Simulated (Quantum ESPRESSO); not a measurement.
# Bands by layer and vacuum level of the (001) face of SrAlSi (slab Sr3Al4Si4), part 6 of 6

Aim: the bands that angle-resolved photoemission would see on the (001) face of SrAlSi (slab Sr3Al4Si4), and the vacuum level.

Quantum ESPRESSO 7.5; DFT, PBEsol, plane waves, ultrasoft GBRV pseudopotentials, scalar-relativistic.

So far. Step 2 (The crystal that the slab is cut from): The run ends at a pressure of -1.45 GPa.

### Step 8. Maps in the surface zone

The bands are solved at chosen points on the fixed potential, and their plane-wave coefficients give each state's share by layer.

bands.in

```
&control
  calculation = 'bands'
  prefix = 'pes'
  outdir = './tmp'
  pseudo_dir = './pp'
  verbosity = 'high'
/
&system
  ibrav = 0
  nat = 11
  ntyp = 3
  ecutwfc = 40.0
  ecutrho = 200.0
  occupations = 'smearing'
  nbnd = 39
  smearing = 'fd'
  degauss = 0.00367
/
&electrons
  conv_thr = 1.1e-08
  mixing_beta = 0.3
  electron_maxstep = 120
  mixing_mode = 'local-TF'
  diago_full_acc = .true.
/
ATOMIC_SPECIES
Al 26.9815 al_pbesol_v1.uspp.F.UPF
Si 28.0850 si_pbesol_v1.uspp.F.UPF
Sr 87.6200 sr_pbesol_v1.uspp.F.UPF
CELL_PARAMETERS angstrom
 4.249780360 0.000000000 0.000000000
 -2.124890180 3.680416030 0.000000000
 0.000000000 0.000000000 28.338487360
ATOMIC_POSITIONS crystal
Al 0.333333330 0.666666670 0.757076330
Si 0.666666670 0.333333330 0.746528960
Sr 0.000000000 0.000000000 0.670403460
Al 0.333333330 0.666666670 0.584328710
Si 0.666666670 0.333333330 0.584328710
Sr 0.000000000 0.000000000 0.500000000
Al 0.333333330 0.666666670 0.415671290
Si 0.666666670 0.333333330 0.415671290
Sr 0.000000000 0.000000000 0.329596540
Al 0.333333330 0.666666670 0.242923670
Si 0.666666670 0.333333330 0.253471040
K_POINTS crystal
121
 0.28439680 -0.26192870 0.00000000 1
 0.35595710 -0.29770880 0.00000000 1
 0.42751740 -0.33348900 0.00000000 1
 0.49907770 -0.36926910 0.00000000 1
 -0.42936190 -0.40504930 0.00000000 1
 -0.35780160 -0.44082950 0.00000000 1
 ! [... 113 more points ...]
 -0.07156030 0.03578020 0.00000000 1
 0.00000000 0.00000000 0.00000000 1
```

The run is started by

```sh
$ OMP_NUM_THREADS=1 mpirun -n 8 pw.x -nk 8 -in bands.in > bands.out
```

The program printed:

```text
[banner, memory and clock lines left out]
Program PWSCF v.7.5 starts

          URL

     Atomic positions and unit cell read from directory:
     ./tmp/pes.save/

     Message from routine setup:
     using ibrav=0 with symmetry is DISCOURAGED, use correct ibrav instead

     G-vector sticks info

     bravais-lattice index     =            0
     lattice parameter (alat)  =       8.0309  a.u.
     unit-cell volume          =    2991.1395 (a.u.)^3
     number of atoms/cell      =           11
     number of atomic types    =            3
     number of electrons       =        58.00
     number of Kohn-Sham states=           39
     kinetic-energy cutoff     =      40.0000  Ry
     charge density cutoff     =     200.0000  Ry
     Exchange-correlation= SLA  PW   PSX  PSC
                           (   1   4  10   8   0   0   0)

     celldm(1)=   8.030921  celldm(2)=   0.000000  celldm(3)=   0.000000
     celldm(4)=   0.000000  celldm(5)=   0.000000  celldm(6)=   0.000000

     crystal axes: (cart. coord. in units of alat)
               a(1) = (   1.000000   0.000000   0.000000 )
               a(2) = (  -0.500000   0.866025   0.000000 )
               a(3) = (   0.000000   0.000000   6.668224 )

     reciprocal axes: (cart. coord. in units 2 pi/alat)
               b(1) = (  1.000000  0.577351 -0.000000 )
               b(2) = (  0.000000  1.154701  0.000000 )
               b(3) = (  0.000000 -0.000000  0.149965 )

     PseudoPot. # 1 for Al read from file:
     ./pp/al_pbesol_v1.uspp.F.UPF
     Pseudo is Ultrasoft + core correction, Zval =  3.0
     Generated by new atomic code, or converted to UPF format
     Using radial grid of  893 points,  3 beta functions with:
                l(1) =   0
                l(2) =   1
                l(3) =   2
     Q(r) pseudized with  8 coefficients,  rinner =    0.900   0.900   0.900
                                                       0.900   0.900

     PseudoPot. # 2 for Si read from file:
     ./pp/si_pbesol_v1.uspp.F.UPF
     Pseudo is Ultrasoft + core correction, Zval =  4.0
     Generated by new atomic code, or converted to UPF format
     Using radial grid of  899 points,  6 beta functions with:
                l(1) =   0
                l(2) =   0
                l(3) =   1
                l(4) =   1
                l(5) =   2
                l(6) =   2
     Q(r) pseudized with  8 coefficients,  rinner =    0.900   0.900   0.900
                                                       0.900   0.900

     PseudoPot. # 3 for Sr read from file:
     ./pp/sr_pbesol_v1.uspp.F.UPF
     Pseudo is Ultrasoft + core correction, Zval = 10.0
     Generated by new atomic code, or converted to UPF format
     Using radial grid of  883 points,  6 beta functions with:
                l(1) =   0
                l(2) =   0
                l(3) =   1
                l(4) =   1
                l(5) =   2
                l(6) =   2
     Q(r) pseudized with  6 coefficients,  rinner =    1.400   1.400   1.400
                                                       1.400   1.400

     atomic species   valence    mass     pseudopotential
     Al                3.00    26.98150     Al( 1.00)
     Si                4.00    28.08500     Si( 1.00)
     Sr               10.00    87.62000     Sr( 1.00)

     12 Sym. Ops. (no inversion) found

                                    s                        frac. trans.

      isym =  1     identity

 cryst.   s( 1) = (     1          0          0      )
                  (     0          1          0      )
                  (     0          0          1      )

 cart.    s( 1) = (  1.0000000  0.0000000  0.0000000 )
                  (  0.0000000  1.0000000  0.0000000 )
                  (  0.0000000  0.0000000  1.0000000 )

      isym =  2     180 deg rotation - cart. axis [0,1,0]

 cryst.   s( 2) = (    -1          0          0      )
                  (     1          1          0      )
                  (     0          0         -1      )

 cart.    s( 2) = ( -1.0000000  0.0000000  0.0000000 )
                  (  0.0000000  1.0000000  0.0000000 )
                  (  0.0000000  0.0000000 -1.0000000 )

      isym =  3     120 deg rotation - cryst. axis [0,0,1]

 cryst.   s( 3) = (     0          1          0      )
                  (    -1         -1          0      )
                  (     0          0          1      )

 cart.    s( 3) = ( -0.5000000 -0.8660258  0.0000000 )
                  (  0.8660250 -0.5000000  0.0000000 )
                  (  0.0000000  0.0000000  1.0000000 )

      isym =  4     120 deg rotation - cryst. axis [0,0,-1]

 cryst.   s( 4) = (    -1         -1          0      )
                  (     1          0          0      )
                  (     0          0          1      )

 cart.    s( 4) = ( -0.5000000  0.8660258  0.0000000 )
                  ( -0.8660250 -0.5000000  0.0000000 )
                  (  0.0000000  0.0000000  1.0000000 )

      isym =  5     180 deg rotation - cryst. axis [1,-1,0]

 cryst.   s( 5) = (     0         -1          0      )
[...]
cart.    s( 5) = (  0.5000000 -0.8660258  0.0000000 )
[...]
isym =  6     180 deg rotation - cryst. axis [2,1,0]

 cryst.   s( 6) = (     1          1          0      )
[...]
cart.    s( 6) = (  0.5000000  0.8660258  0.0000000 )
[...]
isym =  7     inv. 180 deg rotation - cart. axis [0,0,1]

 cryst.   s( 7) = (     1          0          0      )
[...]
cart.    s( 7) = (  1.0000000  0.0000000  0.0000000 )
[...]
isym =  8     inv. 180 deg rotation - cart. axis [1,0,0]

 cryst.   s( 8) = (    -1          0          0      )
[...]
cart.    s( 8) = ( -1.0000000  0.0000000  0.0000000 )
[...]
isym =  9     inv.  60 deg rotation - cryst. axis [0,0,1]

 cryst.   s( 9) = (    -1         -1          0      )
[...]
cart.    s( 9) = ( -0.5000000  0.8660258  0.0000000 )
[...]
isym = 10     inv.  60 deg rotation - cryst. axis [0,0,-1]

 cryst.   s(10) = (     0          1          0      )
[...]
cart.    s(10) = ( -0.5000000 -0.8660258  0.0000000 )
[...]
isym = 11     inv. 180 deg rotation - cryst. axis [0,1,0]

 cryst.   s(11) = (     1          1          0      )
                  (     0         -1          0      )
                  (     0          0          1      )

 cart.    s(11) = (  0.5000000  0.8660258  0.0000000 )
                  (  0.8660250 -0.5000000  0.0000000 )
                  (  0.0000000  0.0000000  1.0000000 )

[...]
-1.8864  -1.7584  -1.1089  -1.0744  -0.6936  -0.1020   0.2753   0.3568
     0.7936   1.0011   1.1016   1.1147   2.3757   2.7399   2.7910   3.6342
     3.9606   4.0689   4.1263   4.6385   4.8622   5.3025   5.4559

          k = 0.3560-0.1383 0.0000 ( 12790 PWs)   bands (ev):

   -32.9939 -32.8769 -32.8769 -15.1421 -15.1151 -15.0108 -15.0101 -15.0069
   -15.0054 -15.0043 -14.8979 -14.8978  -6.3218  -6.2142  -5.5272  -5.5264
    -2.4866  -2.3521  -1.6780  -1.6663  -0.3748  -0.0367   0.0601   0.1899
     0.8074   0.8088   1.0642   1.1851   2.2297   2.5078   2.6146   3.4324
     3.9328   4.0081   4.1834   4.5253   4.5282   5.3450   5.7307

          k = 0.4275-0.1383 0.0000 ( 12800 PWs)   bands (ev):

   -32.9923 -32.8752 -32.8752 -15.1381 -15.1342 -15.0324 -15.0322 -15.0177
   -15.0012 -14.9982 -14.9102 -14.9102  -6.0033  -5.9511  -5.2425  -5.2424
    -3.0001  -2.8581  -2.1813  -2.1741  -0.3355  -0.3271   0.0055   0.3948
     0.4952   0.5379   1.3139   1.3662   1.9346   2.4499   2.5708   3.4084
     3.8206   4.0703   4.1140   4.1696   4.8818   5.5268   5.9108

          k = 0.4991-0.1383 0.0000 ( 12796 PWs)   bands (ev):

   -32.9911 -32.8740 -32.8740 -15.1498 -15.1285 -15.0443 -15.0440 -15.0314
   -14.9958 -14.9931 -14.9241 -14.9240  -5.7110  -5.7097  -4.9773  -4.9773
    -3.3753  -3.2310  -2.5543  -2.5500  -0.7027  -0.6367   0.1289   0.1492
     0.3988   0.6874   1.4721   1.5629   1.7344   2.2440   2.7243   3.5585
     3.6814   3.7436   4.3198   4.4613   5.2382   5.7350   5.8206

          k =-0.4294-0.7156 0.0000 ( 12804 PWs)   bands (ev):

[...]
3.7950   4.0467   4.5962   4.8380   5.4240   5.6497   5.8855

          k =-0.3578-0.7156 0.0000 ( 12794 PWs)   bands (ev):

[...]
4.0722   4.5130   4.8726   5.2444   5.2701   5.5783   5.8082

          k =-0.2862-0.7156 0.0000 ( 12813 PWs)   bands (ev):

[...]
4.2324   4.9127   5.0424   5.1107   5.4883   5.7146   5.7446

          k =-0.2147 0.4391 0.0000 ( 12801 PWs)   bands (ev):

[...]
4.0626   4.6686   5.0261   5.1618   5.2868   5.5951   5.6557

          k =-0.1431 0.4391 0.0000 ( 12801 PWs)   bands (ev):

[...]
3.9162   3.9937   4.5390   4.6426   4.9085   5.5058   5.7479

          k =-0.0716 0.4391 0.0000 ( 12797 PWs)   bands (ev):

[...]
3.7459   3.9818   3.9846   4.1562   4.8968   5.5385   5.9528

          k = 0.0000 0.4391 0.0000 ( 12822 PWs)   bands (ev):

[...]
3.5371   3.6999   3.8651   4.2973   4.9473   5.5478   5.8693

          k = 0.2844-0.0667 0.0000 ( 12776 PWs)   bands (ev):

[...]
4.0600   4.2493   4.3628   4.6647   4.8748   5.1711   5.2729

          k = 0.3560-0.0667 0.0000 ( 12768 PWs)   bands (ev):

[...]
4.1368   4.3975   4.5173   4.5819   4.6187   5.1936   5.5251

          k = 0.4275-0.0667 0.0000 ( 12801 PWs)   bands (ev):

[...]
3.9834   4.1588   4.7161   4.7784   4.8448   5.4084   5.6499

          k = 0.4991-0.0667 0.0000 ( 12819 PWs)   bands (ev):

[...]
4.0192   4.4372   4.9206   5.0857   5.1332   5.6001   5.6229

          k =-0.4294-0.6440 0.0000 ( 12792 PWs)   bands (ev):

[...]
4.2651   4.8409   4.9320   5.2143   5.4983   5.6542   5.7994

          k =-0.3578-0.6440 0.0000 ( 12788 PWs)   bands (ev):

[...]
k =-0.2862-0.6440 0.0000 ( 12790 PWs)   bands (ev):

[...]
k =-0.2147-0.6440 0.0000 ( 12796 PWs)   bands (ev):

[...]
k =-0.1431-0.6440 0.0000 ( 12798 PWs)   bands (ev):

[...]
k =-0.0716 0.5107 0.0000 ( 12767 PWs)   bands (ev):

[...]
k = 0.0000 0.5107 0.0000 ( 12802 PWs)   bands (ev):

[...]
k = 0.2844 0.0049 0.0000 ( 12767 PWs)   bands (ev):

[...]
k = 0.3560 0.0049 0.0000 ( 12782 PWs)   bands (ev):

[...]
k = 0.4275 0.0049 0.0000 ( 12798 PWs)   bands (ev):

[...]
k = 0.4991 0.0049 0.0000 ( 12796 PWs)   bands (ev):

[...]
k =-0.4294-0.5725 0.0000 ( 12780 PWs)   bands (ev):

[...]
k =-0.3578-0.5725 0.0000 ( 12782 PWs)   bands (ev):

[...]
k =-0.2862-0.5725 0.0000 ( 12784 PWs)   bands (ev):

[...]
k =-0.2147-0.5725 0.0000 ( 12796 PWs)   bands (ev):

[...]
k =-0.1431-0.5725 0.0000 ( 12806 PWs)   bands (ev):

[...]
k =-0.0716-0.5725 0.0000 ( 12780 PWs)   bands (ev):

[...]
k = 0.0000-0.5725 0.0000 ( 12808 PWs)   bands (ev):

[...]
k = 0.2844 0.0764 0.0000 ( 12781 PWs)   bands (ev):

[...]
k = 0.3560 0.0764 0.0000 ( 12774 PWs)   bands (ev):

[...]
k = 0.4275 0.0764 0.0000 ( 12803 PWs)   bands (ev):

[...]
k = 0.4991 0.0764 0.0000 ( 12807 PWs)   bands (ev):

[...]
k =-0.4294-0.5009 0.0000 ( 12804 PWs)   bands (ev):

[...]
k =-0.3578-0.5009 0.0000 ( 12790 PWs)   bands (ev):

[...]
k = 0.0000-0.5009 0.0000 ( 12802 PWs)   bands (ev):

[...]
k = 0.2844 0.1480 0.0000 ( 12772 PWs)   bands (ev):

[...]
k = 0.3560 0.1480 0.0000 ( 12788 PWs)   bands (ev):

[...]
k = 0.4275 0.1480 0.0000 ( 12802 PWs)   bands (ev):

[...]
k = 0.4991 0.1480 0.0000 ( 12793 PWs)   bands (ev):

[...]
k =-0.2862-0.4294 0.0000 ( 12811 PWs)   bands (ev):

[...]
k =-0.2147-0.4294 0.0000 ( 12807 PWs)   bands (ev):

[...]
k =-0.1431-0.4294 0.0000 ( 12807 PWs)   bands (ev):

[...]
k =-0.0716-0.4294 0.0000 ( 12796 PWs)   bands (ev):

[...]
k = 0.0000-0.4294 0.0000 ( 12818 PWs)   bands (ev):

[...]
3.5725   3.7174   3.9046   4.3442   4.8826   5.5496   5.8110

          k = 0.2844 0.2195 0.0000 ( 12798 PWs)   bands (ev):

[...]
3.9414   4.0070   4.2485   4.4596   4.6739   5.2928   5.6402

          k = 0.3560 0.2195 0.0000 ( 12812 PWs)   bands (ev):

[...]
3.6209   3.7479   3.9559   4.3966   4.8070   5.5459   5.7539

          k = 0.4275 0.2195 0.0000 ( 12814 PWs)   bands (ev):

[...]
3.4097   3.6702   3.7480   4.1108   5.2159   5.5485   6.0752

          k = 0.4991 0.2195 0.0000 ( 12792 PWs)   bands (ev):

[...]
3.3180   3.7319   3.7639   3.9192   5.5479   5.6220   5.9107

          k =-0.4294-0.3578 0.0000 ( 12786 PWs)   bands (ev):

[...]
3.4286   3.6834   3.9846   4.1057   5.5306   5.7427   5.8266

          k =-0.3578-0.3578 0.0000 ( 12805 PWs)   bands (ev):

[...]
-3.3089  -3.1714  -2.4934  -2.4894  -0.6964  -0.6298   0.1236   0.1547
     0.3549   0.6579   1.4756   1.5386   1.7516   2.2823   2.7565   3.5899
     3.7232   3.7834   4.3466   4.4809   5.1671   5.6943   5.8205

          k =-0.2862-0.3578 0.0000 ( 12807 PWs)   bands (ev):

   -32.9920 -32.8749 -32.8749 -15.1327 -15.1299 -15.0330 -15.0241 -15.0239
   -14.9997 -14.9968 -14.9258 -14.9257  -5.9518  -5.9011  -5.1912  -5.1912
    -2.9128  -2.8301  -2.1404  -2.1395  -0.8415  -0.7296  -0.0713   0.0429
     0.1958   0.5219   1.3849   1.4474   1.9766   2.5004   3.1455   3.8076
     3.9612   4.2032   4.7778   4.8799   4.9357   5.4863   5.6483

          k =-0.2147-0.3578 0.0000 ( 12798 PWs)   bands (ev):

   -32.9929 -32.8758 -32.8758 -15.1371 -15.1152 -15.0282 -15.0096 -15.0095
   -15.0035 -15.0004 -14.9209 -14.9209  -6.1471  -6.0628  -5.3667  -5.3664
[... further rows ...]
```

It took 3.2 min on 8 MPI ranks of Arm Neoverse V2, shared host; 25 min of CPU time.

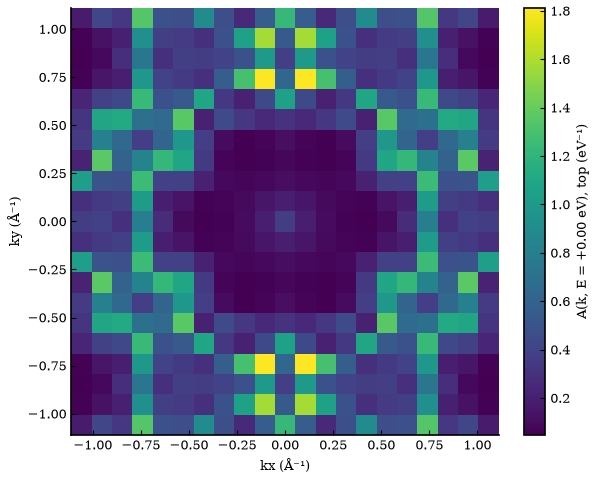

A(k, E = +0.00 eV), top over kx and ky. Zero: Fermi level; centre [0, 0, 0]; axes [1, 0, 0], [0, 1, 0].

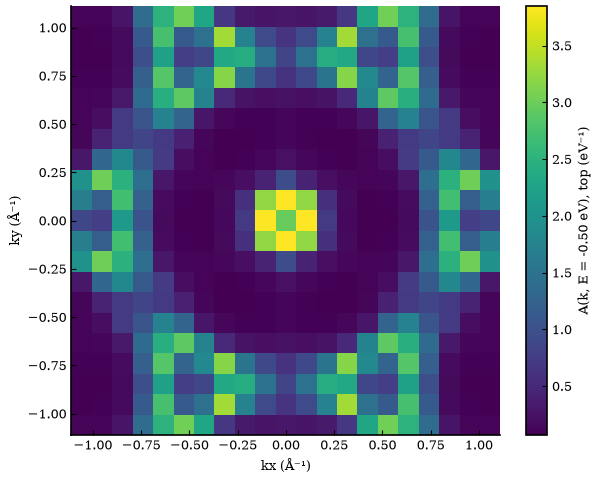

A(k, E = -0.50 eV), top over kx and ky. Zero: Fermi level; centre [0, 0, 0]; axes [1, 0, 0], [0, 1, 0].

Levels are drawn here with a half width of 0.08 eV, so heights of A(k,E) don't compare between steps with other widths.

In the map at +0.00 eV the intensity peaks 0.75 Å⁻¹ from the map's centre (the map runs past the first zone), and 30 % of the points pass 30 % of that peak; the grid step of 0.11 Å⁻¹ is coarse against sharp contours.

### Step 9. What came out

```
work function          : 4.60 eV
states held at the top : -0.25 eV at K (46 % on each face); -0.29 eV at K (47 % on each face); -0.39 eV at Γ (48 % on each face); -0.40 eV at Γ (49 % on each face)
```

**Reading.** The Fermi level of the (001) face of SrAlSi (slab Sr3Al4Si4) lies 4.60 eV below the vacuum. 13 levels of weight over 0.3 between −3.0 and 2.6 eV at the labelled points keep to the outer layers (over 36 % in the top region, under 6 % in the middle), as surface states do (in so thin a slab a quantum-well level with a node in the middle can look the same); of these the nearest to the zero is at -0.25 eV (K). The structure comes from a computed Materials Project entry, not from a measurement. Small or evenly spaced maxima in the DOS and spectra can be ripples of the k-mesh or the slab's few quantum-well levels.

[Logs are printed without paths, hosts, clocks, repeated set-up lines and the standing remarks that a program may print on its own settings, such as how far it seeks lower states.]

[Hosts, paths, dates, database ids (printed as entryN), source tags and the programs' standing remarks are cut or masked in the printed files.]

[Maps of the electrostatic potential energy from the unnamed code leave out the sawtooth potential of an applied field or a dipole correction, so their vacuum need not be flat; work functions include it.]
